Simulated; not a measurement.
# GeH₄: geometry relaxation

System: GeH₄.
Method: RKS PBE0-D4/def2-TZVP.

Figures and captions count atoms from 1; the log counts them from 0 in places.

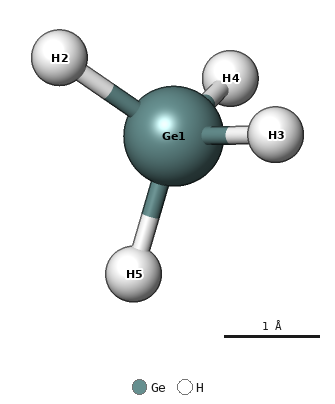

The input geometry (ball-and-stick view, seen at a tilt; atoms are numbered from 1 in the order of the input). Sticks mark near contacts. Bond lengths as drawn: Ge–H 1.53 to 1.54 Å.

The input
```yaml
crystal:
  periodic: [false, false, false]
  atoms:
    - {symbol: Ge, position_ang: [0.140295, 0.169972, 1.698117]}
    - {symbol: H, position_ang: [0.595428, 1.485040, 1.055421]}
    - {symbol: H, position_ang: [0.235919, 0.305600, 3.228649]}
    - {symbol: H, position_ang: [1.047445, -0.979918, 1.245742]}
    - {symbol: H, position_ang: [-1.315070, -0.126238, 1.318320]}
basis:
  gaussian: {orbitals: def2-TZVP}
hamiltonian: {xc: pbe0, dispersion: d4}
relax: {f_tol: 0.005, max_steps: 200}
```

Launched with:
```bash
dft run in.yaml --threads 4 --pin off --events-out ev --progress --plain --max-ram 9574MiB
```

What the program printed
```
Functional definition: PBE0
  name "PBE0"
  cite "Adamo & Barone, J. Chem. Phys. 110, 6158 (1999) doi:10.1063/1.478522"
  cite "Perdew, Burke & Ernzerhof, Phys. Rev. Lett. 77, 3865 (1996) doi:10.1103/PhysRevLett.77.3865"
  parent pbe
  parameter a = 0.25
  parameter kappa = 0.804
  parameter beta = 0.06672455060314922
  exchange = (1 - a)*pbe_x(kappa = kappa, mu = beta*pi^2/3) + a*exact_x
  correlation = pbe_c(beta = beta)
577 factors; their error is unknown
mean field evaluation 1: about -56575.1712 eV, gradient 1.6e1 eV
mean field evaluation 2: about -56575.3068 eV, gradient 1.4e1 eV
mean field evaluation 4: about -56575.4178 eV, gradient 3.0e-1 eV
mean field evaluation 8: about -56575.6923 eV, gradient 2.9e-4 eV
mean field -56575.69227478 eV, -2079.1183427166 hartree, gradient 7.1e-6 eV, S^2 0.000000; 0 other end points of the search recorded, 0 dependent functions left out
the calculation of the forces begins
reference -56575.69229842 eV, -2079.1183435855 hartree; 18, 18 occupied and 54, 54 virtual orbitals, 577 factors
relax step   1: F+E_penalty+E_count = -56575.72753038 eV  Δ(F+E_penalty+E_count) = +0.000e0 eV  max|allowed force component| = 1.989e-1 eV/Å  Δτ_max = 0.0000 Å  (20 SCF iters, accepted)
these checks for a lower state are left out or cut short: starts, cluster_reference, orbital_swaps, neighbouring_geometries, increment
577 factors; their error is unknown
mean field evaluation 16: about -56575.6934 eV, gradient 3.1e-5 eV
mean field -56575.69342807 eV, -2079.1183850991 hartree, gradient 4.6e-5 eV, S^2 0.000000; 0 other end points of the search recorded, 0 dependent functions left out
the calculation of the forces begins
reference -56575.69345171 eV, -2079.1183859680 hartree; 18, 18 occupied and 54, 54 virtual orbitals, 577 factors
relax step   2: F+E_penalty+E_count = -56575.72868339 eV  Δ(F+E_penalty+E_count) = -1.153e-3 eV  max|allowed force component| = 3.144e-2 eV/Å  Δτ_max = 0.0134 Å  (21 SCF iters, accepted)
these checks for a lower state are left out or cut short: starts, cluster_reference, orbital_swaps, neighbouring_geometries, increment
577 factors; their error is unknown
mean field -56575.69351668 eV, -2079.1183883555 hartree, gradient 4.7e-5 eV, S^2 0.000000; 0 other end points of the search recorded, 0 dependent functions left out
the calculation of the forces begins
reference -56575.69354032 eV, -2079.1183892242 hartree; 18, 18 occupied and 54, 54 virtual orbitals, 577 factors
relax step   3: F+E_penalty+E_count = -56575.72877231 eV  Δ(F+E_penalty+E_count) = -8.893e-5 eV  max|allowed force component| = 1.249e-2 eV/Å  Δτ_max = 0.0044 Å  (17 SCF iters, accepted)
these checks for a lower state are left out or cut short: starts, cluster_reference, orbital_swaps, neighbouring_geometries, increment
577 factors; their error is unknown
mean field -56575.69353603 eV, -2079.1183890666 hartree, gradient 1.7e-5 eV, S^2 0.000000; 0 other end points of the search recorded, 0 dependent functions left out
the calculation of the forces begins
reference -56575.69355967 eV, -2079.1183899354 hartree; 18, 18 occupied and 54, 54 virtual orbitals, 577 factors
relax step   4: F+E_penalty+E_count = -56575.72879140 eV  Δ(F+E_penalty+E_count) = -1.908e-5 eV  max|allowed force component| = 3.110e-4 eV/Å  Δτ_max = 0.0008 Å  (16 SCF iters, accepted)
577 factors; their error is unknown
mean field evaluation 32: about -56575.4200 eV, gradient 2.1e-2 eV
```

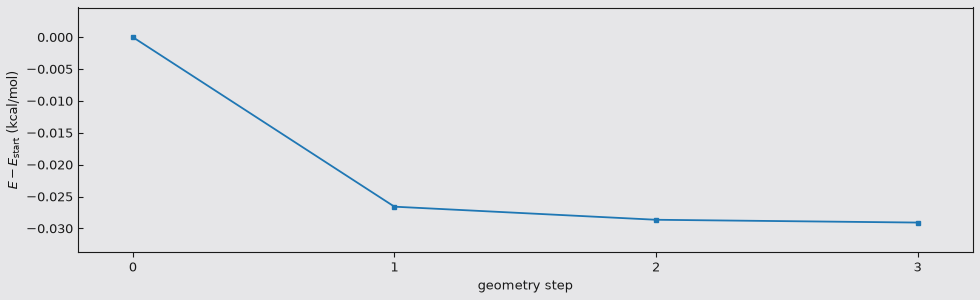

Progress of the relaxation, step by step (the first geometry is step 0 here and step 1 in the log). Over 3 geometry steps the energy falls by 0.03 kcal/mol. Largest force component: 0.2 eV/Å at the start, 0.00031 eV/Å at the end. Ge1 moves most after the best rigid fit: 0.011 Å. Largest moves by element: Ge 0.011 Å, H 0.007 Å. Distances before and after: Ge1–H3 1.540 → 1.534 Å. (Atoms are counted from 1 in the order of the input.)

```
mean field -56575.69353603 eV, -2079.1183890666 hartree, gradient 1.7e-5 eV, S^2 0.000000; 1 other end points of the search recorded, 0 dependent functions left out
the calculation of the forces begins
reference -56575.69355967 eV, -2079.1183899354 hartree; 18, 18 occupied and 54, 54 virtual orbitals, 577 factors
Total energy: -56575.72881504 eV, -2079.1196855463 hartree
Atom 0 at     0.140804     0.170892     1.709260 Å, force    -0.000000    -0.000002     0.000022 eV/Å
Atom 1 at     0.593682     1.480384     1.050242 Å, force     0.000103     0.000294    -0.000088 eV/Å
Atom 2 at     0.236455     0.306187     3.234627 Å, force     0.000007     0.000012     0.000139 eV/Å
Atom 3 at     1.044285    -0.976992     1.239948 Å, force     0.000202    -0.000246    -0.000046 eV/Å
Atom 4 at    -1.311209    -0.126015     1.312173 Å, force    -0.000311    -0.000058    -0.000027 eV/Å
Dipole moment:     0.000000     0.000001     0.000009 e Å
```

Trajectory as extended XYZ (Å, eV, eV/Å), 4 frames, from step=1 to step=4
```
5
Properties=species:S:1:pos:R:3:forces:R:3 step=1 energy=-56575.72753
Ge    0.1403    0.1700    1.6981    0.0092   0.0159   0.1989
H     0.5954    1.4850    1.0554   -0.0003   0.0012  -0.0441
H     0.2359    0.3056    3.2286   -0.0034  -0.0058  -0.0683
H     1.0474   -0.9799    1.2457    0.0007  -0.0070  -0.0433
H    -1.3151   -0.1262    1.3183   -0.0061  -0.0044  -0.0432
5
Properties=species:S:1:pos:R:3:forces:R:3 step=2 energy=-56575.72868
Ge    0.1409    0.1711    1.7114    0.0002   0.0003   0.0059
H     0.5930    1.4785    1.0485    0.0042   0.0113   0.0071
H     0.2368    0.3065    3.2383   -0.0023  -0.0029  -0.0314
H     1.0430   -0.9758    1.2380    0.0076  -0.0078   0.0087
H    -1.3096   -0.1259    1.3100   -0.0097  -0.0010   0.0096
5
Properties=species:S:1:pos:R:3:forces:R:3 step=3 energy=-56575.72877
Ge    0.1408    0.1709    1.7093    0.0000   0.0000   0.0000
H     0.5935    1.4797    1.0505    0.0039   0.0113  -0.0053
H     0.2364    0.3061    3.2340    0.0008   0.0011   0.0122
H     1.0438   -0.9764    1.2401    0.0078  -0.0099  -0.0037
H    -1.3105   -0.1259    1.3123   -0.0125  -0.0025  -0.0031
5
Properties=species:S:1:pos:R:3:forces:R:3 step=4 energy=-56575.72879
Ge    0.1408    0.1709    1.7093    0.0000   0.0000   0.0000
H     0.5937    1.4804    1.0502    0.0001   0.0003  -0.0001
H     0.2365    0.3062    3.2346    0.0000   0.0000   0.0001
H     1.0443   -0.9770    1.2399    0.0002  -0.0002   0.0000
H    -1.3112   -0.1260    1.3122   -0.0003  -0.0001   0.0000
```

Results in brief

- outcome: converged
- total energy: −56575.7288 eV
- mean-field energy: −56575.6936 eV
- dispersion energy: −0.0353 eV
- SCF solution under orbital rotations: stable
- largest force (length of the vector) at the end: under 0.001 eV/Å
- dipole moment: 0.00 D
- hardware: 4 threads of Intel Xeon @ 2.50GHz, 63 GiB of memory available, shared host
- wall time: 2.3 s (CPU time 7 s)
- peak memory: 0.43 GiB
